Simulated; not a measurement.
**Run report: Na3CoN6O12, field-gradient calculation (part 1 of 2)**

The run: field-gradient calculation of Na3CoN6O12 (22 atoms in the cell). Method and program: DFT, PBE, plane waves, PAW, spin-polarised.

The structure derives from an entry of the Crystallography Open Database. Figures and captions count atoms from 1; the log counts them from 0 in places.

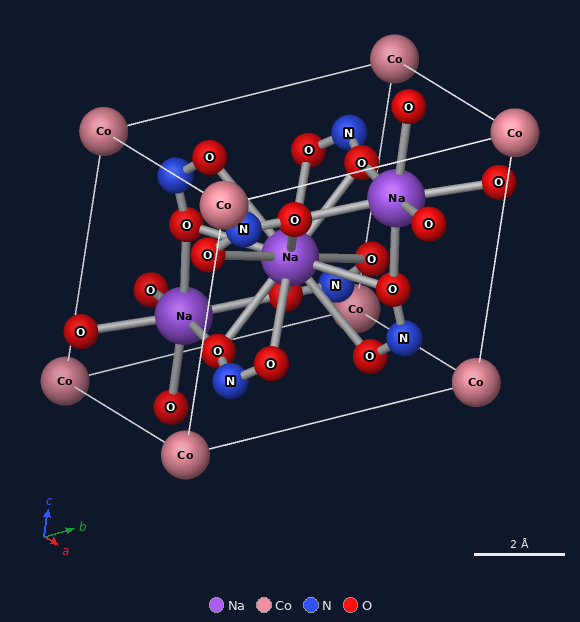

**Figure 1.** The structure as given in the input (ball-and-stick view of the cell of the calculation, seen slightly off an axis; bonded neighbours outside the cell are drawn too).

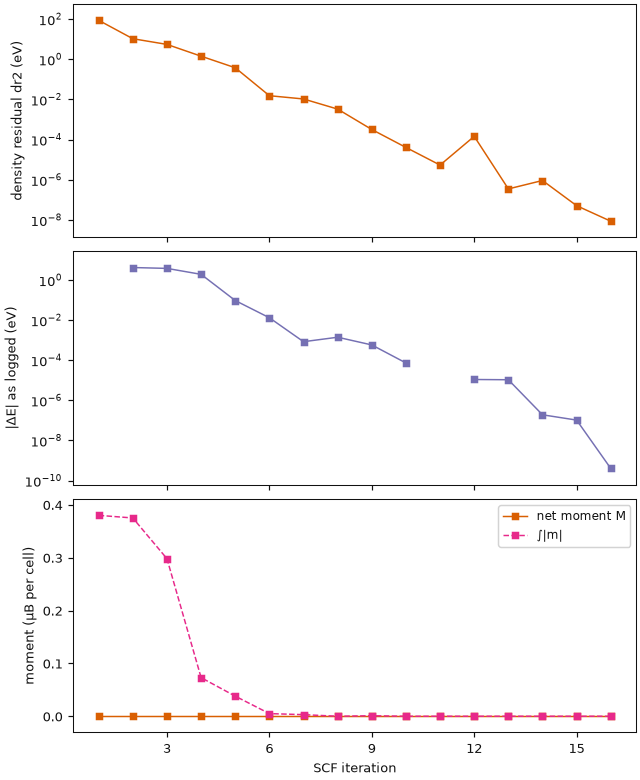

**Figure 2.** Convergence of the self-consistent field: density residual dr2, size of the energy change and magnetic moment against the SCF iteration. The residual falls unevenly and jumps up by a factor of two or more 2 times on the way down. The net moment stays at 0.0 μB per cell, and ∫|m| falls to zero.

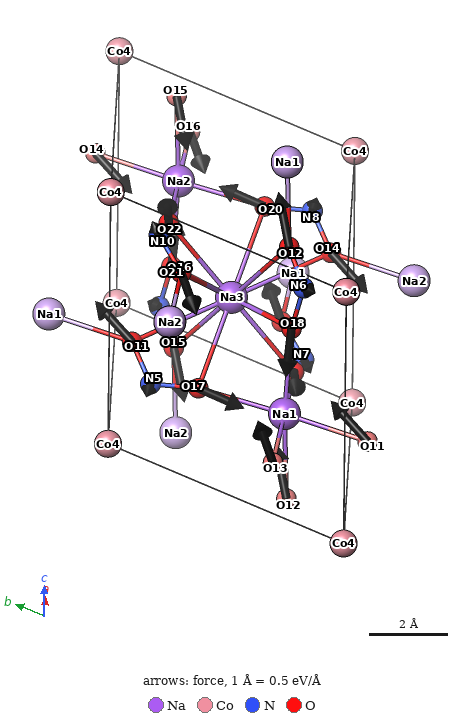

**Figure 3.** Forces on the atoms as black arrows (ball-and-stick view of the cell of the calculation, seen at an oblique angle; neighbours outside the cell are drawn fainter; atoms are numbered from 1 in the order of the input); the smallest are left out. The largest act on O11, O12, O13, O14, O15, O16 (0.73 eV/Å); O17, O18, O19, O20, O21, O22 (0.65 eV/Å). The geometry is not a stationary point of this energy.

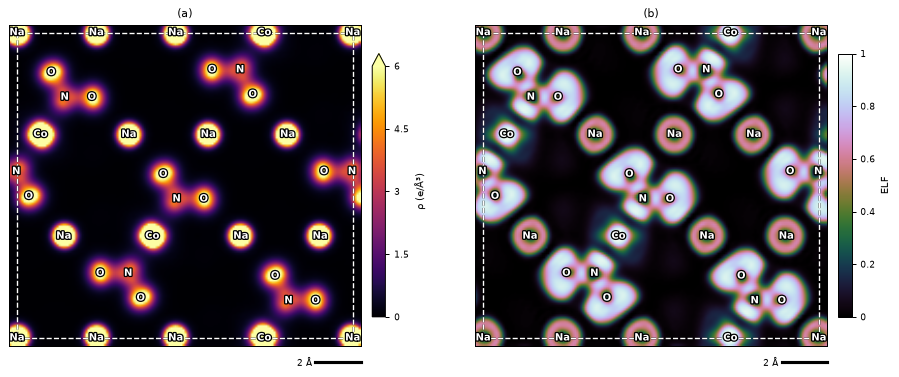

**Figure 4.** (a) valence electron density; (b) ELF on the (110) plane of the conventional cell. The plane passes through Na, Co, N and O nuclei. N–O (1.23 Å): the density is about 3.5 e/Å³ at the midpoint; the ELF peaks at about 0.85 between the atoms (inside overlapping PAW spheres, so only a guide) (a double or triple bond). Co–N (1.97 Å): the density is about 0.73 e/Å³ at the midpoint; the ELF is about 0.30 at the midpoint. Na–O (2.32 Å): the density is about 0.15 e/Å³ at the midpoint; the ELF is about 0.15 at the midpoint (a largely ionic contact). Na–O (2.65 Å): ρ is about 0.08 e/Å³ halfway; the ELF is about 0.10 at the midpoint, as expected for a contact without a shared pair. Away from the nuclei the density in this plane falls to 0.005 e/Å³ at its lowest. The strong features right at Na and Co lie inside the PAW spheres (semicore, d or f shells) and say nothing about bonding. In a PAW calculation such maps are meaningful between the atoms, not at the nuclei.

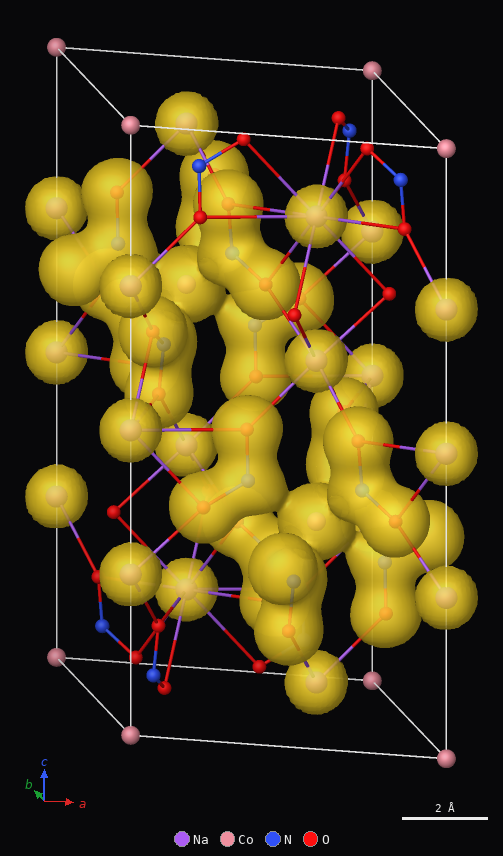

**Figure 5.** Isosurface of the valence charge density (pseudo) at 0.6 e/Å³ (yellow), seen slightly off an axis. Sticks mark near contacts. The outline is the cell set on symmetry axes. At this value the density breaks into separate islands; it holds about 80 % of the electrons treated as valence (semicore included). It is pinched off along the Na–O (2.32 Å) and Na–O (2.65 Å) contacts. On the grid the lowest density along these lines, outside the cores, is 3.4 e/Å³ (N–O, 1.23 Å), 0.72 e/Å³ (Co–N, 1.97 Å), 0.14 e/Å³ (Na–O, 2.32 Å) and 0.06 e/Å³ (Na–O, 2.65 Å).

These pictures come from the run below.

**Input file**
```yaml
crystal:
  lattice:
    - [3.903, 2.2533981006, 4.9556666667]
    - [-3.903, 2.2533981006, 4.9556666667]
    - [0.0, -4.5067962013, 4.9556666667]
  atoms:
    - { symbol: Na, position: [0.26365, 0.26365, 0.26365] }
    - { symbol: Na, position: [0.73635, 0.73635, 0.73635] }
    - { symbol: Na, position: [0.5, 0.5, 0.5] }
    - { symbol: Co, position: [0.0, 0.0, 0.0], spin: 4.0 }
    - { symbol: "N", position: [0.18652, 0.82852, 0.20132] }
    - { symbol: "N", position: [0.20132, 0.18652, 0.82852] }
    - { symbol: "N", position: [0.82852, 0.20132, 0.18652] }
    - { symbol: "N", position: [0.81348, 0.17148, 0.79868] }
    - { symbol: "N", position: [0.79868, 0.81348, 0.17148] }
    - { symbol: "N", position: [0.17148, 0.79868, 0.81348] }
    - { symbol: O, position: [0.25255, 0.91075, 0.29915] }
    - { symbol: O, position: [0.29915, 0.25255, 0.91075] }
    - { symbol: O, position: [0.91075, 0.29915, 0.25255] }
    - { symbol: O, position: [0.74745, 0.08925, 0.70085] }
    - { symbol: O, position: [0.70085, 0.74745, 0.08925] }
    - { symbol: O, position: [0.08925, 0.70085, 0.74745] }
    - { symbol: O, position: [0.23684, 0.62794, 0.23554] }
    - { symbol: O, position: [0.23554, 0.23684, 0.62794] }
    - { symbol: O, position: [0.62794, 0.23554, 0.23684] }
    - { symbol: O, position: [0.76316, 0.37206, 0.76446] }
    - { symbol: O, position: [0.76446, 0.76316, 0.37206] }
    - { symbol: O, position: [0.37206, 0.76446, 0.76316] }
magnetization:
  spin_polarized: true
kpoints:
  mp_grid: { grid: [4, 4, 4] }
scf:
  occupations: { method: methfessel_paxton, width: 0.05 }
hamiltonian:
  xc: pbe
  pseudopotentials: { kind: paw }
output:
  forces: true
  stress: true
  populations: true
  efg:
    quadrupole_moments_barn: { Na: 0.104, Co: 0.42, "N": 0.02044, O: -0.02558 }
    contact_densities: true
  write_density: true
  write_potential: true
  elf: true
  volumetric_format: npy
```

Run as:
```bash
dft run input.yaml --threads 4 --pin off --max-ram 8192MiB --backend cpu --events-out ev --progress --plain --runs-dir out
```

**Log**
```
Warning: where an SCF of this run starts from atoms to list the orders of its open shells, Co (site 3, from 0) starts with 3.00 μB on its 3d shell, in the place of the 4.00 μB that the deck gives it: its open shells can hold no more by Hund's first rule. To start from spheres of the given moment, type scf.initial_density.shell_occupations: []
Engine: dft, aarch64-unknown-linux-gnu
Pseudopotentials: kind: paw
Pseudopotential: Na, paw, valence charge 9, recommended cutoff 420 eV (normal), Na.paw
Pseudopotential: Co, paw, valence charge 17, recommended cutoff 420 eV (normal), Co.paw
Pseudopotential: N, paw, valence charge 5, recommended cutoff 420 eV (normal), N.paw
Pseudopotential: O, paw, valence charge 6, recommended cutoff 420 eV (normal), O.paw
Functional definition: PBE
  parameter kappa = 0.804
  parameter beta = 0.06672455060314922
  exchange = pbe_x(kappa = kappa, mu = beta*pi^2/3)
  correlation = pbe_c(beta = beta)
Crystal: 22 atoms, lattice volume = 261.511 Å³
Basis set: ecut = 420 eV, 5087 PW (Γ), exchange–correlation on 90×90×90 points (8 copies of the dense FFT grid, shifted against one another)
Bands: 97, of which v1, the nominal top of the filled ones, is band 73 counted from 1 (72 counted from 0)
Symmetry: 6 space group operations
Space group: R-3 (ITA 148), of the structure as read, at distance tolerance 6.4e-5 Å
Magnetic group: BNS 148.17 (UNI 1247), of the structure as read, at distance tolerance 6.4e-5 Å
k-points: 14 of 64
Non-local potential: Na, projectors of the file, l = 0: 3, l = 1: 2, l = 2: 1
Non-local potential: Co, projectors of the file, l = 0: 3, l = 1: 2, l = 2: 3, l = 3: 1
Non-local potential: N, projectors of the file, l = 0: 2, l = 1: 2, l = 2: 1
Non-local potential: O, projectors of the file, l = 0: 2, l = 1: 2, l = 2: 1
PAW form: soft (Blöchl's): semilocal exchange-correlation on the pseudo side does not see the compensation charge
PAW one-centre angular grid: Na, 110 points (default); XC on 64 Gauss nodes
PAW one-centre angular grid: Co, 590 points (default); XC on 64 Gauss nodes
PAW one-centre angular grid: N, 110 points (default); XC on 64 Gauss nodes
PAW one-centre angular grid: O, 110 points (default); XC on 64 Gauss nodes
Initial density: superposition of atomic densities (chi_scale 0.1, normalization cell, long waves kept (reshape's long-wave potential 0.04 eV rms))
Starting moments: Σ|m| = 4 μB on 1 of 22 sites
Initial wavefunctions: pseudopotential atomic-orbital guess
Functional: x = pbe(κ = 0.804, μ = 0.2195149727645171), c = pbe(β = 0.06672455060314922)
SCF iter   1: F=—  HF=-18694.792992 eV  |F-HF|=—  |Δ(HF+E_count)|=         —  Δρ=1.69e-1 (↑4.94e-2 ↓1.69e-1)  dr2=8.74e1  dr2_m=1.50e1  M=0.000 μB ∫|m|=0.380 μB  β_m=0.30  ethr=3.10e-3  ⟨swp⟩=6.1  Hψ=11107  notcnv=0  defer=58
Mixer restart at iter 1: flushing history
preconditioner: auto → Resta (q_TF=auto, 2.476 Å⁻¹)  ε∞=3.4  [insulator: Δε(μ)=1.340 eV  Ē_g=15.982 eV  σ=0.050 eV  W_gap=1.00  n_scr=56 (ndim 8)  ℏωp=24.5 eV  f_vac=0.070  D(μ)=0.00/eV (n_scr^D=0)  ε∞_Penn≈3.4]
spin=Collinear: Resta preconditioning applied to the charge; magnetization (m = ρ↑ − ρ↓) channel mixes plain (no charge-response kernel on spin).
SCF iter   2: F=—  HF=-18690.570279 eV  |F-HF|=—  |Δ(HF+E_count)|=    4.22e0  Δρ=8.14e-2 (↑8.14e-2 ↓5.55e-2)  dr2=1.06e1  dr2_m=7.42e0  M=0.000 μB ∫|m|=0.375 μB  β_m=0.34  ethr=3.10e-3  ⟨swp⟩=4.0  Hψ=6114  notcnv=0  defer=448
SCF iter   3: F=—  HF=-18686.753959 eV  |F-HF|=—  |Δ(HF+E_count)|=    3.82e0  Δρ=4.79e-2 (↑4.14e-2 ↓4.79e-2)  dr2=5.52e0  dr2_m=3.44e0  M=0.000 μB ∫|m|=0.298 μB  β_m=0.59  ethr=3.10e-3  ⟨swp⟩=2.0  Hψ=5404  notcnv=0  defer=448
SCF iter   4: F=—  HF=-18684.823258 eV  |F-HF|=—  |Δ(HF+E_count)|=    1.93e0  Δρ=1.63e-2 (↑1.63e-2 ↓9.70e-3)  dr2=1.43e0  dr2_m=4.39e-2  M=0.000 μB ∫|m|=0.073 μB  β_m=0.58  ethr=3.10e-3  ⟨swp⟩=2.6  Hψ=5216  notcnv=0  defer=448
SCF iter   5: F=—  HF=-18684.727987 eV  |F-HF|=—  |Δ(HF+E_count)|=   9.53e-2  Δρ=7.78e-3 (↑7.78e-3 ↓5.81e-3)  dr2=3.80e-1  dr2_m=3.22e-3  M=0.000 μB ∫|m|=0.038 μB  β_m=0.68  ethr=9.77e-4  ⟨swp⟩=2.0  Hψ=3433  notcnv=0  defer=448
SCF iter   6: F=—  HF=-18684.714812 eV  |F-HF|=—  |Δ(HF+E_count)|=   1.32e-2  Δρ=1.33e-3 (↑1.33e-3 ↓1.26e-3)  dr2=1.54e-2  dr2_m=2.10e-4  M=0.000 μB ∫|m|=0.005 μB  β_m=0.69  ethr=2.60e-4  ⟨swp⟩=2.0  Hψ=4984  notcnv=0  defer=448
SCF iter   7: F=—  HF=-18684.715656 eV  |F-HF|=—  |Δ(HF+E_count)|=   8.44e-4  Δρ=1.18e-3 (↑1.18e-3 ↓1.12e-3)  dr2=1.06e-2  dr2_m=9.04e-6  M=0.000 μB ∫|m|=0.003 μB  β_m=0.85  ethr=1.06e-5  ⟨swp⟩=2.2  Hψ=4281  notcnv=0  defer=448
SCF iter   8: F=—  HF=-18684.717066 eV  |F-HF|=—  |Δ(HF+E_count)|=   1.41e-3  Δρ=5.91e-4 (↑5.91e-4 ↓5.78e-4)  dr2=3.32e-3  dr2_m=1.14e-6  M=0.000 μB ∫|m|=0.000 μB  β_m=0.65  ethr=7.25e-6  ⟨swp⟩=2.0  Hψ=4866  notcnv=0  defer=448
SCF iter   9: F=—  HF=-18684.716485 eV  |F-HF|=—  |Δ(HF+E_count)|=   5.82e-4  Δρ=2.32e-4 (↑1.92e-4 ↓2.32e-4)  dr2=3.20e-4  dr2_m=1.76e-6  M=0.000 μB ∫|m|=0.001 μB  β_m=0.66  ethr=2.27e-6  ⟨swp⟩=2.0  Hψ=3617  notcnv=0  defer=448
SCF iter  10: F=—  HF=-18684.716558 eV  |F-HF|=—  |Δ(HF+E_count)|=   7.35e-5  Δρ=9.14e-5 (↑6.55e-5 ↓9.14e-5)  dr2=4.09e-5  dr2_m=5.26e-7  M=0.000 μB ∫|m|=0.000 μB  β_m=0.83  ethr=2.19e-7  ⟨swp⟩=2.0  Hψ=3810  notcnv=0  defer=448
SCF iter  11: F=—  HF=-18684.716266 eV  |F-HF|=—  |Δ(HF+E_count)|=         —  Δρ=2.71e-5 (↑2.71e-5 ↓2.20e-5)  dr2=5.41e-6  dr2_m=2.42e-8  M=0.000 μB ∫|m|=0.000 μB  β_m=0.83  ethr=2.80e-8  ⟨swp⟩=2.0  Hψ=4760  notcnv=0  defer=448
Mixer restart at iter 11: flushing history
iteration 11: the input's own smearing fills from here on; a Gaussian of 0.05 eV has filled iterations ahead of it
SCF iter  12: F=—  HF=-18684.716277 eV  |F-HF|=—  |Δ(HF+E_count)|=   1.10e-5  S|Δr|=    0.00e0  Δρ=1.34e-4 (↑1.30e-4 ↓1.34e-4)  dr2=1.46e-4  dr2_m=8.82e-9  M=0.000 μB ∫|m|=0.000 μB  β_m=0.83  ethr=3.71e-9  ⟨swp⟩=2.8  Hψ=4335  notcnv=0  defer=448
SCF iter  13: F=—  HF=-18684.716266 eV  |F-HF|=—  |Δ(HF+E_count)|=   1.07e-5  S|Δr|=    0.00e0  Δρ=5.96e-6 (↑5.96e-6 ↓5.77e-6)  dr2=3.52e-7  dr2_m=7.07e-9  M=0.000 μB ∫|m|=0.000 μB  β_m=0.84  ethr=3.71e-9  ⟨swp⟩=2.6  Hψ=4328  notcnv=0  defer=448
SCF iter  14: F=—  HF=-18684.716267 eV  |F-HF|=—  |Δ(HF+E_count)|=   1.91e-7  S|Δr|=    0.00e0  Δρ=1.02e-5 (↑9.33e-6 ↓1.02e-5)  dr2=9.23e-7  dr2_m=2.49e-9  M=0.000 μB ∫|m|=0.000 μB  β_m=0.84  ethr=6.85e-11  ⟨swp⟩=21.8  Hψ=23601  notcnv=0
SCF iter  15: F=—  HF=-18684.716266 eV  |F-HF|=—  |Δ(HF+E_count)|=   1.04e-7  S|Δr|=    0.00e0  Δρ=2.84e-6 (↑1.95e-6 ↓2.84e-6)  dr2=5.14e-8  dr2_m=6.04e-10  M=0.000 μB ∫|m|=0.000 μB  β_m=0.80  ethr=6.85e-11  ⟨swp⟩=6.6  Hψ=16012  notcnv=0
SCF iter  16: F=-18684.716266 eV  HF=-18684.716266 eV  |F-HF|=7.16e-9  |Δ(HF+E_count)|=  4.04e-10  S|Δr|=    0.00e0  Δρ=1.09e-6 (↑1.09e-6 ↓8.18e-7)  dr2=8.66e-9  dr2_m=5.50e-11  M=0.000 μB ∫|m|=0.000 μB  ethr=3.52e-11  ⟨swp⟩=8.1  Hψ=15173  notcnv=0
SCF 1 converged in 16 iterations: F = -18684.716266 eV  dr2 = 8.66e-9
  greatest PAW one-centre occupation: 1.000 electrons in one spin orbital (limit 2), on the Co atom at site 3 (counted from 0), in its partial waves of l = 0
WARN: the starting moments were not kept: the SCF closed with an absolute magnetisation of 7.3e-6 μB, where they sum to 4 μB in size (1 site). That is at most 0.1 of that sum. Measured as dr2_m measures the in/out step, that magnetisation stands 3.5e-11 eV from none, at or under the dr2_threshold of 1.0e-7 eV: it is no larger than a step whose dr2_m would equal this threshold. The system may hold no moment; this SCF shows only that its start led to no more than that. To try another start: raise the starting moments (crystal.atoms[].spin, magnetization.per_species, magnetization.initial_magnetization, or on a non-collinear deck that types none of these the spinor_matrix: blocks that start its atoms; where the total moment is fixed, keep their sum and leave initial_magnetization as it is; typed ones take the place of any that the run laid by itself, positive ones on a crystal's lanthanoids without a Hubbard term where scf.initial_density.shell_occupations: [] is typed) or, if the notice of its spin-set hold's release reads "site moments contracting" or "site moments show no strong build", lengthen the hold (scf.mixing.spin_hold: { on: { confirm: 4 } }). Each may lead to a state that holds a moment. A second SCF, from the converged charge density, with the starting moments and any scf.initial_density.shell_occupations laid on it anew, would have followed, and was not run: the deck does not ask for one (magnetization.retry_lost_moments is false, the default). To let it run, set magnetization.retry_lost_moments: true and run the deck again, where that key's refused combinations let it; where memory then withholds it, that run's warning says so.
this state was not tested for a lower state beside it, because cold or Methfessel-Paxton smearing, or corrected tetrahedra, fill the levels in a way that the test cannot read (fill_not_monotonic; see scf.lower_state_search)
SCF converged after 16 iterations
Magnetization: 0.0000 μB (73.0000 up, 73.0000 down)
Absolute magnetization: 0.0000 μB (∫|ρ↑−ρ↓|, with the PAW one-centre terms)
Spin contamination: 0.0000 ħ² per cell (⟨S²⟩ above its minimum at these occupations)
Per-site moments (μB) at R_I (Å): [(-1.4727270142439377e-9, 0.9577377394833374), (-1.4727268831111995e-9, 0.9577377394833374), (6.500903780793781e-9, 1.0945052051166833), (-3.357938077199191e-6, 0.8109441719991882), (1.1197133940459563e-7, 0.5056590994262993), (1.1197133933861228e-7, 0.5056590994262993), (1.1197133938666263e-7, 0.5056590994262993), (1.1197133933225703e-7, 0.5056590994262993), (1.1197133937883042e-7, 0.5056590994262995), (1.1197133936998912e-7, 0.5056590994262988), (1.3746322112801953e-7, 0.5056590994262993), (1.374632210788539e-7, 0.5056590994262993), (1.3746322106772634e-7, 0.5056590994262993), (1.3746322108732888e-7, 0.5056590994262993), (1.3746322106620041e-7, 0.5056590994262995), (1.374632210444352e-7, 0.5056590994262988), (6.834686883990766e-8, 0.510653354297873), (6.834686881760543e-8, 0.5106533542978732), (6.834686882673893e-8, 0.5106533542978732), (6.834686882209763e-8, 0.5106533542978735), (6.834686886973123e-8, 0.5106533542978732), (6.834686882551185e-8, 0.5106533542978735)]
Free energy (F): -18684.716266 eV
Harris-Foulkes:  -18684.716266 eV  (|F-HF|=7.16e-9)
Internal energy: -18684.716266 eV  (E = F + TS)
E sigma→0 (E₀):  -18684.716266 eV
Fermi energy:    4.149869 eV
Step filling:    the computed levels leave a gap of 2.5229 eV = 50.5 smearing widths at the electron count; against every level under it full and every level over it empty, smearing changes F+E_penalty+E_count by +4.03e-277 meV and its σ→0 estimate by -1.28e-274 meV
--- Per-component energies (eV) ---
  E_band       = -1743.152833
  E_kinetic    = 3693.754224
  E_local      = -16150.588463  (includes V_loc(G=0)·N_el)
  E_nonlocal   = 1653.412986
  E_hartree    = 6061.819109
  E_xc         = -1504.880201
  E_vxc        = -1920.223524  (∫ρ·V_xc dr)
  E_paw        = -4960.251276  (= ΣΔE_a)
  E_vpaw       = -1143.169896  (= ΣTr[D̂ρ^β])
  E_aug_tail   = 0.030291  (compensation charges beyond the density's cutoff)
  E_ewald      = -7478.012937
  E_smearing   = 0.000000  (= −TS)
  E_closure    = 0.000000  (closes the sum)
  Σ components = -18684.716266   (vs F -18684.716266, Δ=0.00e0)
```

Time and hardware: the run behind this (22 atoms in its input) needed 33 s on 4 threads of Arm Neoverse V2, with a peak memory of 1.2 GiB. The host was shared with other jobs. The program was a development build.
